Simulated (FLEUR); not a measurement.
# How all numerical settings together moves the magnetism of FeGe2, part 3 of 3

Aim: see how far the moments and order energies of FeGe2 move with all numerical settings together, and what each rung costs.

FLEUR MaX-R8.1; PBE; all-electron FLAPW, Dirac cores, scalar-relativistic bands.

So far, largest spin moment in the muffin-tin sphere (μB): step 2 (rung 1 (Kmax 2.36 1/bohr, mesh 4×4×4), start ferro ++) 0.833; step 4 (rung 2 (Kmax 2.9 1/bohr, mesh 6×6×6), start ferro ++) 1.36; step 5 (rung 2 (Kmax 2.9 1/bohr, mesh 6×6×6), start antiferro +-) 1.15; step 6 (rung 3 (Kmax 3.63 1/bohr, mesh 8×8×8), start ferro ++) 1.38; step 7 (rung 3 (Kmax 3.63 1/bohr, mesh 8×8×8), start antiferro +-) 1.20.

### 8. Rung 4 (Kmax 4.17 1/bohr, mesh 10×10×10), start ferro ++

The k list default-1 (kpts.xml, not shown) is a Γ-centred 10×10×10 mesh.

inp.xml reads:

```
<?xml version="1.0" encoding="UTF-8" standalone="no"?>
<fleurInput fleurInputVersion="0.39">
   <comment>
      FeGe2
   </comment>
   <calculationSetup>
      <cutoffs Kmax="4.17" Gmax="12.5" GmaxXC="12.5" numbands="0"/>
      <scfLoop itmax="90" minDistance="0.00002" maxIterBroyd="15" imix="Anderson" alpha="0.05" precondParam="0.0" spinf="2.0" sdNocoIR="T"/>
      <coreElectrons ctail="T" frcor="F" kcrel="0" coretail_lmax="0"/>
      <xcFunctional name="pbe" relativisticCorrections="F"/>
      <magnetism jspins="2"/>
      <soc l_soc="F" theta="0.0" phi="0.0" spav="F"/>
      <expertModes spex="0" secvar="F"/>
      <geometryOptimization l_f="F" forcealpha="1.0" forcemix="BFGS" epsdisp="0.00001" epsforce="0.00001"/>
      <ldaU l_linMix="F" mixParam="0.05" spinf="1.0"/>
   </calculationSetup>
   <cell>
      <bzIntegration valenceElectrons="88.0" mode="hist" fermiSmearingEnergy="0.00110248">
         <kPointListSelection listName="default-1"/>
         <xi:include xmlns:xi="http://www.w3.org/2001/XInclude" href="kpts.xml"> </xi:include>
      </bzIntegration>
      <xi:include xmlns:xi="http://www.w3.org/2001/XInclude" href="sym.xml"> </xi:include>
      <bulkLattice scale="1.0">
         <bravaisMatrix>
            <row-1>   -5.5927513554663211     5.5927513554663211     4.6324803099200746</row-1>
            <row-2>    5.5927513554663211    -5.5927513554663211     4.6324803099200746</row-2>
            <row-3>    5.5927513554663211     5.5927513554663211    -4.6324803099200746</row-3>
         </bravaisMatrix>
      </bulkLattice>
   </cell>
   <atomSpecies>
      <species name="Iron (Fe) 2.800" element="Fe" atomicNumber="26">
         <mtSphere radius="2.26" gridPoints="747" logIncrement="0.016"/>
         <atomicCutoffs lmax="10" lnonsphr="8"/>
         <electronConfig flipSpins="F">
            <coreConfig>(1s1/2) (2s1/2) (2p1/2) (2p3/2)</coreConfig>
            <valenceConfig>(3s1/2) (3p1/2) (3p3/2) (4s1/2) (3d3/2) (3d5/2)</valenceConfig>
            <stateOccupation state="(3d3/2)" spinUp="1.4" spinDown="1.0"/>
            <stateOccupation state="(3d5/2)" spinUp="3.0" spinDown="0.6"/>
         </electronConfig>
         <energyParameters s="4" p="4" d="3" f="4"/>
         <lo type="SCLO" l="0" n="3" eDeriv="0"/>
         <lo type="SCLO" l="1" n="3" eDeriv="0"/>
      </species>
      <species name="Germanium (Ge)" element="Ge" atomicNumber="32">
         <mtSphere radius="2.44" gridPoints="807" logIncrement="0.015"/>
         <atomicCutoffs lmax="10" lnonsphr="8"/>
         <electronConfig flipSpins="F">
            <coreConfig>(1s1/2) (2s1/2) (2p1/2) (2p3/2) (3s1/2) (3p1/2) (3p3/2)</coreConfig>
            <valenceConfig>(4s1/2) (3d3/2) (3d5/2) (4p1/2) (4p3/2)</valenceConfig>
            <stateOccupation state="(4p1/2)" spinUp="0.333333" spinDown="0.333333"/>
            <stateOccupation state="(4p3/2)" spinUp="0.666667" spinDown="0.666667"/>
         </electronConfig>
         <energyParameters s="4" p="4" d="3" f="4"/>
      </species>
   </atomSpecies>
   <atomGroups>
      <atomGroup species="Iron (Fe) 2.800">
         <relPos label="                   1">-1.000/4.000 -1.000/4.000 .0000000000</relPos>
         <relPos label="                   2">1.000/4.000 1.000/4.000 .0000000000</relPos>
         <force calculate="T" relaxXYZ="TTT"/>
      </atomGroup>
      <atomGroup species="Germanium (Ge)">
         <relPos label="                   3">.1548926100 -.3451073900 -.1902147800</relPos>
         <relPos label="                   4">.3451073900 .1548926100 1.000/2.000</relPos>
         <relPos label="                   5">-.3451073900 -.1548926100 1.000/2.000</relPos>
         <relPos label="                   6">-.1548926100 .3451073900 .1902147800</relPos>
         <force calculate="T" relaxXYZ="TTT"/>
      </atomGroup>
   </atomGroups>
   <output dos="F" band="F" slice="F">
      <bandDOS minEnergy="-.5*Htr" maxEnergy="0.5*Htr" sigma="0.015" storeEVData="T"/>
      <plotting iplot="0" polar="F">
         <plot TwoD="T" vec1="  1.0  0.0  0.0" vec2="  0.0  1.0  0.0" vec3="  0.0  0.0  1.0" zero="  0.0  0.0  0.0" file="plot"/>
      </plotting>
      <moessbauerParams electricFieldGradient="F" isomerShift="F" coreHyperfine="F" valenceHyperfine="F"/>
   </output>
</fleurInput>
```

crystal.txt reads:

```
FeGe2
&input film=F cartesian=F /
-2.95955656360  2.95955656360  2.45140301000
2.95955656360  -2.95955656360  2.45140301000
2.95955656360  2.95955656360  -2.45140301000
1.8897261246
1.0 1.0 1.0

6
26 0.75000000000  0.75000000000  0.00000000000 : 2.800
26 0.25000000000  0.25000000000  0.00000000000 : 2.800
32 0.15489261000  0.65489261000  0.80978522000
32 0.34510739000  0.15489261000  0.50000000000
32 0.65489261000  0.84510739000  0.50000000000
32 0.84510739000  0.34510739000  0.19021478000

&kpt div1=10 div2=10 div3=10 gamma=T /
```

The run is started by

```bash
$ OMP_NUM_THREADS=1 inpgen -f crystal.txt > inpgen.log  # inp.xml is then edited as shown
$ OMP_NUM_THREADS=1 mpirun -n 4 fleur_MPI > fleur.log
```

The program printed:

```text
[banner, memory and clock lines left out]
Welcome to FLEUR        (www.flapw.de)
      MaX-Release 8.1          (www.max-centre.eu)

 ========== k-point set info ==========
 Selected k-point list: default-1
 k-point list type: mesh
 0 x 0 x 0
 Number of k points: 104

 [... set-up left out ...]
 Iteration:     1   Distance:      23.15529060 me/bohr^3
 Iteration:     2   Distance:      16.74904821 me/bohr^3
 Iteration:     3   Distance:      12.73121499 me/bohr^3
 Iteration:     4   Distance:      10.52951715 me/bohr^3
 Iteration:     5   Distance:       4.28942452 me/bohr^3
[...]
<sumOfEigenvalues value="    -6281.0816879169">
               <coreElectrons value="-6237.5558698150"/>
               <valenceElectrons value="-43.5258181020"/>
            </sumOfEigenvalues>
         [... left out ...]
            <freeEnergy value="-10941.9470767549"/>
            <extrapolationTo0K value="-10941.9468999607"/>
         </totalEnergy>
         <densityConvergence units="me/bohr^3">
            <chargeDensity spin="1" distance="0.0000066666"/>
            <chargeDensity spin="2" distance="0.0000104747"/>
            <overallChargeDensity distance="0.0000147231"/>
            <spinDensity distance="0.0000095684"/>
         </densityConvergence>
      </iteration>
```

The job ended after 5.4 min (4 MPI ranks of Intel Xeon Platinum 8488C (Sapphire Rapids), shared host; peak memory 0.47 GiB).

This step gave:

* free energy: -297745.5482 eV
* program's band gap on this mesh (in a metal only a level spacing): 0.005380 eV
* magnetization: 2.540 μB
* final state: ferromagnetic, with opposed induced moments
* largest moment: 1.417 μB

The largest moment moves by +0.04 μB from rung 3, at 3.3 times its CPU time.

### 9. Rung 4 (Kmax 4.17 1/bohr, mesh 10×10×10), start antiferro +-

Changes to inp.xml since step 8:

```diff
@@ -44,2 +44,15 @@
       </species>
+      <species name="Iron (Fe) -2.800" element="Fe" atomicNumber="26">
+         <mtSphere radius="2.26" gridPoints="747" logIncrement="0.016"/>
+         <atomicCutoffs lmax="10" lnonsphr="8"/>
+         <electronConfig flipSpins="F">
+            <coreConfig>(1s1/2) (2s1/2) (2p1/2) (2p3/2)</coreConfig>
+            <valenceConfig>(3s1/2) (3p1/2) (3p3/2) (4s1/2) (3d3/2) (3d5/2)</valenceConfig>
+            <stateOccupation state="(3d3/2)" spinUp="1.0" spinDown="1.4"/>
+            <stateOccupation state="(3d5/2)" spinUp="0.6" spinDown="3.0"/>
+         </electronConfig>
+         <energyParameters s="4" p="4" d="3" f="4"/>
+         <lo type="SCLO" l="0" n="3" eDeriv="0"/>
+         <lo type="SCLO" l="1" n="3" eDeriv="0"/>
+      </species>
       <species name="Germanium (Ge)" element="Ge" atomicNumber="32">
@@ -59,2 +72,5 @@
          <relPos label="                   1">-1.000/4.000 -1.000/4.000 .0000000000</relPos>
+         <force calculate="T" relaxXYZ="TTT"/>
+      </atomGroup>
+      <atomGroup species="Iron (Fe) -2.800">
          <relPos label="                   2">1.000/4.000 1.000/4.000 .0000000000</relPos>
```

Changes to crystal.txt since step 8:

```diff
@@ -10,3 +10,3 @@
 26 0.75000000000  0.75000000000  0.00000000000 : 2.800
-26 0.25000000000  0.25000000000  0.00000000000 : 2.800
+26 0.25000000000  0.25000000000  0.00000000000 : -2.800
 32 0.15489261000  0.65489261000  0.80978522000
```

The program printed:

```text
[banner, memory and clock lines left out]
Welcome to FLEUR        (www.flapw.de)
      MaX-Release 8.1          (www.max-centre.eu)

 ========== k-point set info ==========
 Selected k-point list: default-1
 k-point list type: mesh
 0 x 0 x 0
 Number of k points: 104

 [... set-up left out ...]
 Iteration:     1   Distance:      24.62250032 me/bohr^3
 Iteration:     2   Distance:      17.06627066 me/bohr^3
 Iteration:     3   Distance:      12.28604999 me/bohr^3
 Iteration:     4   Distance:      10.87823615 me/bohr^3
 Iteration:     5   Distance:       5.22412194 me/bohr^3
[...]
<sumOfEigenvalues value="    -6280.9857766038">
               <coreElectrons value="-6237.5368430944"/>
               <valenceElectrons value="-43.4489335094"/>
            </sumOfEigenvalues>
         [... left out ...]
            <freeEnergy value="-10941.9359276391"/>
            <extrapolationTo0K value="-10941.9356323983"/>
         </totalEnergy>
         <densityConvergence units="me/bohr^3">
            <chargeDensity spin="1" distance="0.0000084012"/>
            <chargeDensity spin="2" distance="0.0000075630"/>
            <overallChargeDensity distance="0.0000084970"/>
            <spinDensity distance="0.0000135410"/>
         </densityConvergence>
      </iteration>
```

Elapsed: 13 min, on 4 MPI ranks; peak memory 0.66 GiB.

This step gave:

```
free energy                                                       : -297745.2448 eV
program's band gap on this mesh (in a metal only a level spacing) : 1.96e-8 eV
magnetization                                                     : 0 μB
final state                                                       : antiferromagnetic
largest moment                                                    : 1.201 μB
```

This start lies +151.7 meV a seeded atom from the first, a change of -1.2 meV since rung 3; its largest moment is 1.20 μB.

### 10. An attempt with other settings

A slip in the input shows what the program catches and what it lets pass.

inp.xml reads:

```
<?xml version="1.0" encoding="UTF-8" standalone="no"?>
<fleurInput fleurInputVersion="0.39">
   <comment>
      FeGe2
   </comment>
   <calculationSetup>
      <cutoffs Kmax="400" Gmax="10.9" GmaxXC="10.9" numbands="0"/>
      <scfLoop itmax="50" minDistance="0.00002" maxIterBroyd="15" imix="Anderson" alpha="0.05" precondParam="0.0" spinf="2.0" sdNocoIR="T"/>
      <coreElectrons ctail="T" frcor="F" kcrel="0" coretail_lmax="0"/>
      <xcFunctional name="pbe" relativisticCorrections="F"/>
      <magnetism jspins="2"/>
      <soc l_soc="F" theta="0.0" phi="0.0" spav="F"/>
      <expertModes spex="0" secvar="F"/>
      <geometryOptimization l_f="F" forcealpha="1.0" forcemix="BFGS" epsdisp="0.00001" epsforce="0.00001"/>
      <ldaU l_linMix="F" mixParam="0.05" spinf="1.0"/>
   </calculationSetup>
   <cell>
      <bzIntegration valenceElectrons="88.0" mode="hist" fermiSmearingEnergy="0.00110248">
         <kPointListSelection listName="default-1"/>
         <xi:include xmlns:xi="http://www.w3.org/2001/XInclude" href="kpts.xml"> </xi:include>
      </bzIntegration>
      <xi:include xmlns:xi="http://www.w3.org/2001/XInclude" href="sym.xml"> </xi:include>
      <bulkLattice scale="1.0">
         <bravaisMatrix>
            <row-1>   -5.5927513554663211     5.5927513554663211     4.6324803099200746</row-1>
            <row-2>    5.5927513554663211    -5.5927513554663211     4.6324803099200746</row-2>
            <row-3>    5.5927513554663211     5.5927513554663211    -4.6324803099200746</row-3>
         </bravaisMatrix>
      </bulkLattice>
   </cell>
   <atomSpecies>
      <species name="Iron (Fe) 2.800" element="Fe" atomicNumber="26">
         <mtSphere radius="2.26" gridPoints="747" logIncrement="0.016"/>
         <atomicCutoffs lmax="8" lnonsphr="6"/>
         <electronConfig flipSpins="F">
            <coreConfig>(1s1/2) (2s1/2) (2p1/2) (2p3/2)</coreConfig>
            <valenceConfig>(3s1/2) (3p1/2) (3p3/2) (4s1/2) (3d3/2) (3d5/2)</valenceConfig>
            <stateOccupation state="(3d3/2)" spinUp="1.4" spinDown="1.0"/>
            <stateOccupation state="(3d5/2)" spinUp="3.0" spinDown="0.6"/>
         </electronConfig>
         <energyParameters s="4" p="4" d="3" f="4"/>
         <lo type="SCLO" l="0" n="3" eDeriv="0"/>
         <lo type="SCLO" l="1" n="3" eDeriv="0"/>
      </species>
      <species name="Germanium (Ge)" element="Ge" atomicNumber="32">
         <mtSphere radius="2.44" gridPoints="807" logIncrement="0.015"/>
         <atomicCutoffs lmax="10" lnonsphr="8"/>
         <electronConfig flipSpins="F">
            <coreConfig>(1s1/2) (2s1/2) (2p1/2) (2p3/2) (3s1/2) (3p1/2) (3p3/2)</coreConfig>
            <valenceConfig>(4s1/2) (3d3/2) (3d5/2) (4p1/2) (4p3/2)</valenceConfig>
            <stateOccupation state="(4p1/2)" spinUp="0.333333" spinDown="0.333333"/>
            <stateOccupation state="(4p3/2)" spinUp="0.666667" spinDown="0.666667"/>
         </electronConfig>
         <energyParameters s="4" p="4" d="3" f="4"/>
      </species>
   </atomSpecies>
   <atomGroups>
      <atomGroup species="Iron (Fe) 2.800">
         <relPos label="                   1">-1.000/4.000 -1.000/4.000 .0000000000</relPos>
         <relPos label="                   2">1.000/4.000 1.000/4.000 .0000000000</relPos>
         <force calculate="T" relaxXYZ="TTT"/>
      </atomGroup>
      <atomGroup species="Germanium (Ge)">
         <relPos label="                   3">.1548926100 -.3451073900 -.1902147800</relPos>
         <relPos label="                   4">.3451073900 .1548926100 1.000/2.000</relPos>
         <relPos label="                   5">-.3451073900 -.1548926100 1.000/2.000</relPos>
         <relPos label="                   6">-.1548926100 .3451073900 .1902147800</relPos>
         <force calculate="T" relaxXYZ="TTT"/>
      </atomGroup>
   </atomGroups>
   <output dos="F" band="F" slice="F">
      <bandDOS minEnergy="-.5*Htr" maxEnergy="0.5*Htr" sigma="0.015" storeEVData="T"/>
      <plotting iplot="0" polar="F">
         <plot TwoD="T" vec1="  1.0  0.0  0.0" vec2="  0.0  1.0  0.0" vec3="  0.0  0.0  1.0" zero="  0.0  0.0  0.0" file="plot"/>
      </plotting>
      <moessbauerParams electricFieldGradient="F" isomerShift="F" coreHyperfine="F" valenceHyperfine="F"/>
   </output>
</fleurInput>
```

crystal.txt reads:

```
FeGe2
&input film=F cartesian=F /
-2.95955656360  2.95955656360  2.45140301000
2.95955656360  -2.95955656360  2.45140301000
2.95955656360  2.95955656360  -2.45140301000
1.8897261246
1.0 1.0 1.0

6
26 0.75000000000  0.75000000000  0.00000000000 : 2.800
26 0.25000000000  0.25000000000  0.00000000000 : 2.800
32 0.15489261000  0.65489261000  0.80978522000
32 0.34510739000  0.15489261000  0.50000000000
32 0.65489261000  0.84510739000  0.50000000000
32 0.84510739000  0.34510739000  0.19021478000

&kpt div1=10 div2=10 div3=10 gamma=T /
```

The program printed:

```text
[banner, memory and clock lines left out]
Welcome to FLEUR        (www.flapw.de)
      MaX-Release 8.1          (www.max-centre.eu)

 ========== k-point set info ==========
 Selected k-point list: default-1
 k-point list type: mesh
 0 x 0 x 0
 Number of k points: 104

 ------------Calculation Setup---------------------------
 Number of PE/node        :            4
 Number of OMP-threads    :            1
 k-points in parallel     :            4
 pe's per k-point         :            1
 No of k-point loops      :           26
 Eigenvalue solver        :       lapack
 Number of basis functions:     ********
 Approximate size of matrices (H+S) per k-point: ************* GB
```

Run time: 2.8 min. Hardware: 4 MPI ranks; peak memory 5.2 GiB.

The run ended with an error.

The job was stopped from outside, at its memory limit.

The fault in the input: a cutoff typed in eV.

Kmax is a wavevector in 1/bohr, usually 3.5 to 5.

### 11. The rungs together

Ladder, by row:

```tsv
rung	Kmax (1/bohr)	mesh	lmax, lnonsphr	state from the first start	state from the second start	second less first (meV a seeded atom)	moment, first (μB)	moment, second (μB)	CPU time (s), all starts
1	2.36	4x4x4	6, 4	ferromagnetic	non-magnetic	79.83	0.8328	0	117.7
2	2.9	6x6x6	6, 6	ferromagnetic	antiferromagnetic	150.4	1.356	1.152	244.8
3	3.63	8x8x8	8, 6	ferromagnetic	antiferromagnetic	152.9	1.382	1.196	1077
4	4.17	10x10x10	10, 8	ferromagnetic	antiferromagnetic	151.7	1.417	1.201	4425
```

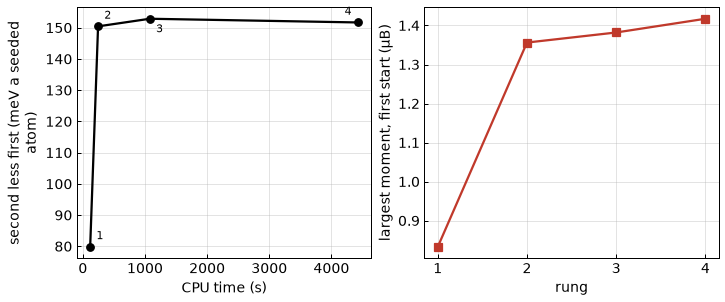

Result against cost, rungs numbered as in the table, and the moment by rung.

### 12. Summary of results

- range of the moment in the table, first start: 0.833 to 1.42 μB
- range of CPU time: 2 min to 74 min
- range of the energy difference: 79.8 to 153 meV a seeded atom
- first rung from which all stay within 7.6 meV of the last, moments within 0.06 μB: 3

What this shows: From rung 3 on the result stays within 1.2 meV of the last rung, inside the margin of 7.6 meV (5 % of the last value, 2 meV at least; moments within 0.06 μB), at 24 % of the last rung's cost. The first start ends lower on every rung, so the sign of the difference is steady; whether functional and cell give the true order is another matter. Differences are of free energies, so a wide smearing enters them. The end states change along the ladder, as the table shows.

[Logs and program files are shortened in this print: banners, set-up blocks, solver, clock and traceback lines can be left out without a mark of their own.]

[Logs are printed without paths, hosts, clocks, repeated set-up lines and the standing remarks that a program may print on its own settings, such as how far it seeks lower states.]

[Hosts, paths, dates, database ids (printed as entryN), source tags and the programs' standing remarks are cut or masked in the printed files.]

[Where a cell is said to come from a database of computed structures, the database is the Materials Project.]
